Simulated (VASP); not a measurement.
# C: single-point calculation

C (P6₃/mmc, 4 atoms in the cell), computed with Kohn-Sham DFT of a periodic cell, PBE, VASP PAW PBE potentials, recommended, no spin polarisation (VASP 6.6.1).

The structure derives from an entry of the Crystallography Open Database.

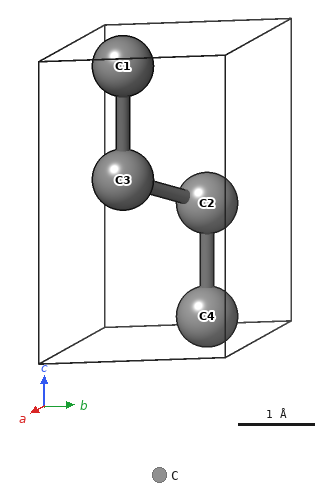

*The structure as given in the input (ball-and-stick view of the cell of the calculation, seen slightly off an axis; atoms are numbered from 1 in the order of the input).*

Near neighbours in the crystal (not all of them lie inside the picture): C has 4 C at 1.54 Å.

INCAR
```
SYSTEM = C
PREC = Accurate
ENCUT = 520
EDIFF = 1E-6
ISMEAR = 0
SIGMA = 0.02
LREAL = .FALSE.
LASPH = .TRUE.
NELM = 100
ALGO = Normal
ISIF = 2
LWAVE = .FALSE.
LCHARG = .TRUE.
GGA = PE
LELF = .TRUE.
LVHAR = .TRUE.
```

KPOINTS
```
Automatic mesh
0
G
  12 12 7
  0 0 0
```

POSCAR
```
C
1.0
    2.5221000000      0.0000000000      0.0000000000
   -1.2610500000      2.1842026709      0.0000000000
    0.0000000000      0.0000000000      4.1186000000
C
4
Direct
    0.6666666667      0.3333333333      0.9375000000
    0.3333333333      0.6666666667      0.4375000000
    0.6666666667      0.3333333333      0.5625000000
    0.3333333333      0.6666666667      0.0625000000
```

Hardware: 1 thread of Intel Xeon (Sapphire Rapids), 64 GiB of memory available, shared host.

Run as:
```bash
cat potpaw_PBE.64/C/POTCAR > POTCAR
mpirun -np 1 vasp_std > vasp.out
```

OSZICAR
```
N       E                     dE             d eps       ncg     rms          rms(c)
DAV:   1     0.321159554675E+02    0.32116E+02   -0.87663E+03  1824   0.130E+03
DAV:   2    -0.352518583714E+02   -0.67368E+02   -0.62207E+02  2644   0.217E+02
DAV:   3    -0.375165638510E+02   -0.22647E+01   -0.22504E+01  2376   0.374E+01
DAV:   4    -0.375394126760E+02   -0.22849E-01   -0.22829E-01  2272   0.412E+00
DAV:   5    -0.375398365785E+02   -0.42390E-03   -0.42377E-03  2388   0.490E-01    0.785E+00
DAV:   6    -0.365732460073E+02    0.96659E+00   -0.63922E-01  1980   0.646E+00    0.470E+00
DAV:   7    -0.362457218933E+02    0.32752E+00   -0.74111E-01  2056   0.714E+00    0.105E+00
DAV:   8    -0.362484776242E+02   -0.27557E-02   -0.13286E-02  2288   0.985E-01    0.581E-02
DAV:   9    -0.362485755062E+02   -0.97882E-04   -0.20700E-04  2232   0.139E-01    0.269E-02
DAV:  10    -0.362486195779E+02   -0.44072E-04   -0.43565E-05  2216   0.701E-02    0.333E-03
DAV:  11    -0.362486191444E+02    0.43348E-06   -0.89970E-07  1796   0.848E-03
   1 F= -.36248619E+02 E0= -.36248619E+02  d E =-.109061E-39
```

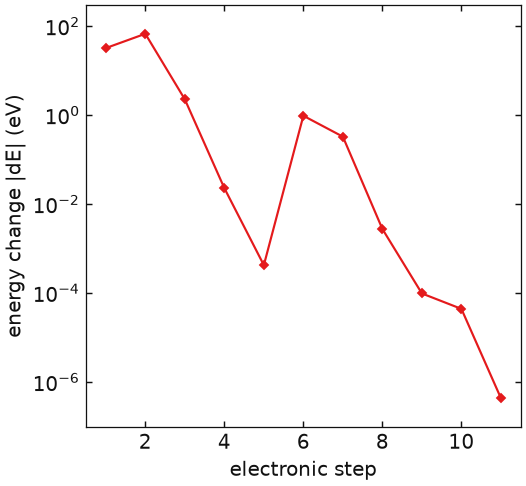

*Convergence of the self-consistent field: energy change |dE| against the electronic step.*

It takes 11 electronic steps. The density is held fixed in the first few steps, and dE rises again when its update begins.

Parts of OUTCAR
```
SYSTEM = C
   PREC = Accurate
   ENCUT = 520
   EDIFF = 1E-6
   ISMEAR = 0
   LREAL = .FALSE.
   LASPH = .TRUE.
   NELM = 100
   ISIF = 2
   GGA = PE

 ion  position               nearest neighbor table
   1  0.667  0.333  0.938-   4 1.54   4 1.54   4 1.54   3 1.54
   2  0.333  0.667  0.438-   3 1.54   3 1.54   3 1.54   4 1.54
   3  0.667  0.333  0.562-   2 1.54   2 1.54   2 1.54   1 1.54
   4  0.333  0.667  0.062-   1 1.54   1 1.54   1 1.54   2 1.54

  LATTYP: Found a hexagonal cell.
 ALAT       =     2.5221000000
 C/A-ratio  =     1.6330042425

  Lattice vectors:

 A1 = (   2.5221000000,   0.0000000000,   0.0000000000)
 A2 = (  -1.2610500000,   2.1842026709,   0.0000000000)
 A3 = (   0.0000000000,   0.0000000000,   4.1186000000)

Analysis of symmetry for initial positions (statically):
=====================================================================
 Subroutine PRICEL returns:
 Original cell was already a primitive cell.

 Routine SETGRP: Setting up the symmetry group for a
 hexagonal supercell.

 Subroutine GETGRP returns: Found 24 space group operations
 (whereof 12 operations were pure point group operations)
 out of a pool of 24 trial point group operations.

The static configuration has the point symmetry D_3d.
 The point group associated with its full space group is D_6h.

Analysis of symmetry for dynamics (positions and initial velocities):
=====================================================================
 Subroutine PRICEL returns:
 Original cell was already a primitive cell.

 Routine SETGRP: Setting up the symmetry group for a
 hexagonal supercell.

 Subroutine GETGRP returns: Found 24 space group operations
 (whereof 12 operations were pure point group operations)
 out of a pool of 24 trial point group operations.

The dynamic configuration has the point symmetry D_3d.
 The point group associated with its full space group is D_6h.

 Subroutine INISYM returns: Found 24 space group operations
 (whereof 12 operations are pure point group operations),
 and found     1 'primitive' translations

----------------------------------------------------------------------------------------

                                     Primitive cell

  volume of cell :      22.6885

  direct lattice vectors                    reciprocal lattice vectors
     2.522100000  0.000000000  0.000000000     0.396494984  0.228916486  0.000000000
    -1.261050000  2.184202671  0.000000000     0.000000000  0.457832972  0.000000000
     0.000000000  0.000000000  4.118600000     0.000000000  0.000000000  0.242800952

  length of vectors
     2.522100000  2.522100000  4.118600000     0.457832972  0.457832972  0.242800952

  position of ions in fractional coordinates (direct lattice)
     0.666666667  0.333333333  0.937500000
     0.333333333  0.666666667  0.437500000
     0.666666667  0.333333333  0.562500000
     0.333333333  0.666666667  0.062500000

  ion indices of the primitive-cell ions
   primitive index   ion index
                 1           1
                 2           2
                 3           3
                 4           4

----------------------------------------------------------------------------------------

 KPOINTS: Automatic mesh

Automatic generation of k-mesh.
 Grid dimensions read from file:
 generate k-points for:   12   12    7

 Generating k-lattice:

  Cartesian coordinates                     Fractional coordinates (reciprocal lattice)
     0.033041249  0.019076374  0.000000000     0.083333333  0.000000000  0.000000000
     0.000000000  0.038152748  0.000000000     0.000000000  0.083333333  0.000000000
     0.000000000  0.000000000  0.034685850     0.000000000  0.000000000  0.142857143

  Length of vectors
     0.038152748  0.038152748  0.034685850

  Shift w.r.t. Gamma in fractional coordinates (k-lattice)
     0.000000000  0.000000000  0.000000000

 Subroutine IBZKPT returns following result:
 ===========================================

 Found     76 irreducible k-points:

 Following reciprocal coordinates:
            Coordinates               Weight
  0.000000  0.000000  0.000000      1.000000
  0.083333  0.000000  0.000000      6.000000
  0.166667  0.000000  0.000000      6.000000
  0.250000  0.000000  0.000000      6.000000
  0.333333  0.000000  0.000000      6.000000
  0.416667 -0.000000  0.000000      6.000000
  0.500000  0.000000  0.000000      3.000000
  0.083333  0.083333  0.000000      6.000000
  0.166667  0.083333  0.000000     12.000000
  0.250000  0.083333  0.000000     12.000000
  0.333333  0.083333  0.000000     12.000000
  0.416667  0.083333  0.000000     12.000000
  0.166667  0.166667  0.000000      6.000000
  0.250000  0.166667  0.000000     12.000000
  0.333333  0.166667  0.000000     12.000000
  0.416667  0.166667  0.000000      6.000000
  0.250000  0.250000  0.000000      6.000000
  0.333333  0.250000  0.000000     12.000000
  0.333333  0.333333  0.000000      2.000000
  0.000000  0.000000  0.142857      2.000000
  0.083333  0.000000  0.142857     12.000000
  0.166667  0.000000  0.142857     12.000000
  0.250000  0.000000  0.142857     12.000000
  0.333333  0.000000  0.142857     12.000000
 [... further k-points ...]
   k-points           NKPTS =     76   k-points in BZ     NKDIM =     76   number of bands    NBANDS=     12
   number of dos      NEDOS =    301   number of ions     NIONS =      4
   total plane-waves  NPLWV =  12800
   dimension x,y,z NGX =    20 NGY =   20 NGZ =   32
   dimension x,y,z NGXF=    40 NGYF=   40 NGZF=   64
   ions per type =               4
   NGX,Y,Z   is equivalent  to a cutoff of  13.18, 13.18, 12.92 a.u.
   NGXF,Y,Z  is equivalent  to a cutoff of  26.37, 26.37, 25.83 a.u.
 SYSTEM =  C
   PREC   = accura    normal or accurate (medium, high low for compatibility)
   ISTART =      0    job   : 0-new  1-cont  2-samecut
   ICHARG =      2    charge: 1-file 2-atom 10-const
   ISPIN  =      1    spin polarized calculation?
   LNONCOLLINEAR =      F non collinear calculations
   LSORBIT =      F    spin-orbit coupling
   LASPH  =      T    aspherical Exc in radial PAW
   ENCUT  =  520.0 eV  38.22 Ry    6.18 a.u.   4.69  4.69  7.66*2*pi/ulx,y,z
   NELM   =    100;   NELMIN=  2; NELMDL= -5     # of ELM steps
   EDIFF  = 0.1E-05   stopping-criterion for ELM
   LREAL  =      F    real-space projection
   EDIFFG = 0.1E-04   stopping-criterion for IOM
   NSW    =      0    number of steps for IOM
   IBRION =     -1    ionic relax: 0-MD 1-quasi-New 2-CG
   NFREE  =      0    steps in history (QN), initial steepest desc. (CG)
   ISIF   =      2    stress and relaxation
   ISYM   =      2    0-nonsym 1-usesym 2-fastsym
   POTIM  = 0.5000    time-step for ionic-motion
   TEBEG  =    0.0;   TEEND  =   0.0 temperature during run
   PSTRESS=    0.0 pullay stress
   NELECT =      16.0000    total number of electrons
   NUPDOWN=      -1.0000    fix difference up-down
   EMIN   =  10.00;   EMAX   =-10.00  energy-range for DOS
   EFERMI =   0.00;   METHOD = LEGACY
   ISMEAR =     0;   SIGMA  =   0.02  broadening in eV -4-tet -1-fermi 0-gaus
   EFERMI_NEDOS =   21; number of points for ismear=-14 and -15
   IALGO  =     38    algorithm
   IMIX   =      4    mixing-type and parameters
     AMIX     =   0.40;   BMIX     =  1.00
     AMIX_MAG =   1.60;   BMIX_MAG =  1.00
  volume/ion in A,a.u.               =       5.67        38.28
  Fermi-wavevector in a.u.,A,eV,Ry     =   1.457180  2.753671 28.890252  2.123374
  Thomas-Fermi vector in A             =   2.574012
   LORBIT       =      0    0 simple, 1 ext, 2 COOP (PROOUT), +10 PAW based schemes
   GGA     = PE    functional components
   LHFCALC =     F    Hartree Fock is set to
   AEXX    =    0.0000 exact exchange contribution
   IVDW    =     0    specifies the selected vdW correction
   LEPSILON=     F    determine dielectric tensor
   LRPA    =     F    only Hartree local field effects (RPA)
 non-spin polarized calculation
 Gauss-broadening in eV      SIGMA  =   0.02
  energy-cutoff  :      520.00
  volume of cell :       22.69
 maximum number of plane-waves:       625
 NGX is ok and might be reduce to    20
   NGX =  9   NGY =  9   NGZ = 15

 number of electron      16.0000000 magnetization

 Free energy of the ion-electron system (eV)
  ---------------------------------------------------
  ext. energy  EPLUGINS =         0.00000000
  ---------------------------------------------------
  free energy    TOTEN  =       -36.24861914 eV

  energy without entropy =      -36.24861914  energy(sigma->0) =      -36.24861914

 E-fermi :  10.2051     XC(G=0): -13.2427     alpha+bet :-17.6695

 val. band max:       10.0247086133   @ k =   0.0000   0.0000   0.0000
 cond. band min:      13.3967829062   @ k =   0.3333   0.3333   0.0000
 fundamental gap:      3.3720742929
 Fermi energy:        10.2050521028

 k-point     1 :       0.0000    0.0000    0.0000
  band No.  band energies     occupation
      1     -11.7701      2.00000
      2      -5.9237      2.00000
      3      -3.6773      2.00000
      4       6.7455      2.00000
      5       6.7455      2.00000
      6       9.5696      2.00000
      7      10.0247      2.00000
      8      10.0247      2.00000
      9      14.7779      0.00000
     10      14.7779      0.00000
     11      15.8563      0.00000
     12      17.6623      0.00000

 k-point     2 :       0.0833    0.0000    0.0000
  band No.  band energies     occupation
      1     -11.5998      2.00000
      2      -5.7705      2.00000
      3      -3.5207      2.00000
      4       5.8940      2.00000
      5       6.3978      2.00000
      6       9.2898      2.00000
      7       9.3128      2.00000
      8       9.7171      2.00000
      9      14.8968      0.00000
     10      15.2347      0.00000
     11      16.1583      0.00000
     12      18.2151      0.00000

 k-point     3 :       0.1667    0.0000    0.0000
  band No.  band energies     occupation
      1     -11.0910      2.00000
      2      -5.3127      2.00000
      3      -3.0641      2.00000
      4       3.9079      2.00000
      5       5.6037      2.00000
      6       7.6330      2.00000
      7       8.5329      2.00000
      8       8.9970      2.00000
      9      14.9172      0.00000
     10      16.2639      0.00000
     11      16.7606      0.00000
     12      19.4940      0.00000

 k-point     4 :       0.2500    0.0000    0.0000
  band No.  band energies     occupation
      1     -10.2511      2.00000
      2      -4.5553      2.00000
      3      -2.3697      2.00000
      4       1.5773      2.00000
      5       4.7421      2.00000
      6       5.5802      2.00000
      7       7.4105      2.00000
      8       8.1969      2.00000
      9      14.7521      0.00000
     10      17.2632      0.00000
     11      17.3872      0.00000
     12      20.0162      0.00000

 k-point     5 :       0.3333    0.0000    0.0000
  band No.  band energies     occupation
      1      -9.0985      2.00000
      2      -3.5115      2.00000
      3      -1.9441      2.00000
      4      -0.2613      2.00000
      5       3.4733      2.00000
      6       4.0331      2.00000
      7       6.0561      2.00000
      8       7.5290      2.00000
      9      14.5194      0.00000
     10      17.8753      0.00000
     11      17.9537      0.00000
     12      19.2003      0.00000

 [... the levels of 18 k-points are left out ...]

 k-point    24 :       0.3333    0.0000    0.1429
  band No.  band energies     occupation
      1      -8.9603      2.00000
      2      -4.4335      2.00000
      3      -1.3404      2.00000
      4       0.3620      2.00000
      5       2.9522      2.00000
      6       4.1571      2.00000
      7       6.3480      2.00000
      8       7.2672      2.00000
      9      14.5723      0.00000
     10      17.5093      0.00000
     11      18.2965      0.00000
     12      18.4087      0.00000

 [... further k-points ...]

------------------------ aborting loop because EDIFF is reached ----------------------------------------

  FORCE on cell =-STRESS in cart. coord.  units (eV):
  Direction    XX          YY          ZZ          XY          YZ          ZX
  --------------------------------------------------------------------------------------
  -------------------------------------------------------------------------------------
  Total       -0.6287441     -0.6287441      2.8956212      0.0000000      0.0000000     -0.0000000
  in kB      -44.3996599    -44.3996599    204.4784212      0.0000000      0.0000000     -0.0000000
  external PRESSURE =      38.5597005 kB  Pullay stress =       0.0000000 kB

 VOLUME and BASIS-vectors are now :
 -----------------------------------------------------------------------------
  energy-cutoff  :      520.00
  volume of cell :       22.69
      direct lattice vectors                 reciprocal lattice vectors
     2.522100000  0.000000000  0.000000000     0.396494984  0.228916486  0.000000000
    -1.261050000  2.184202671  0.000000000     0.000000000  0.457832972  0.000000000
     0.000000000  0.000000000  4.118600000     0.000000000  0.000000000  0.242800952

 POSITION                                       TOTAL-FORCE (eV/Angst)
 -----------------------------------------------------------------------------------
      1.26105      0.72807      3.86119         0.000000      0.000000     -0.040353
     -0.00000      1.45614      1.80189        -0.000000      0.000000     -0.040353
      1.26105      0.72807      2.31671         0.000000      0.000000      0.040353
     -0.00000      1.45614      0.25741        -0.000000      0.000000      0.040353
 -----------------------------------------------------------------------------------
    total drift:                                0.000000     -0.000000      0.000000

  FREE ENERGIE OF THE ION-ELECTRON SYSTEM (eV)
  ---------------------------------------------------
  free  energy   TOTEN  =       -36.2486191444 eV

  energy  without entropy=      -36.2486191444  energy(sigma->0) =      -36.24861914
```

CONTCAR
```
C
   1.00000000000000
     2.5221000000000000    0.0000000000000000    0.0000000000000000
    -1.2610500000000000    2.1842026709000000    0.0000000000000000
     0.0000000000000000    0.0000000000000000    4.1185999999999998
  C
     4
Direct
     0.6666666667000030    0.3333333332999970    0.9375000000000000
     0.3333333332999970    0.6666666667000030    0.4375000000000000
     0.6666666667000030    0.3333333332999970    0.5625000000000000
     0.3333333332999970    0.6666666667000030    0.0625000000000000

  0.00000000E+00  0.00000000E+00  0.00000000E+00
  0.00000000E+00  0.00000000E+00  0.00000000E+00
  0.00000000E+00  0.00000000E+00  0.00000000E+00
  0.00000000E+00  0.00000000E+00  0.00000000E+00
```

Summary

- outcome: converged
- space group (tolerance 0.01 Å): P6₃/mmc (194)
- electrons treated: 16
- free energy: −36.2486 eV
- Fermi energy: 10.205 eV
- gap on the k-point mesh: 3.37 eV
- pressure: 3.86 GPa
- largest force (length of the vector): 0.040 eV/Å
- wall time: 10 s
- peak memory: 0.13 GiB
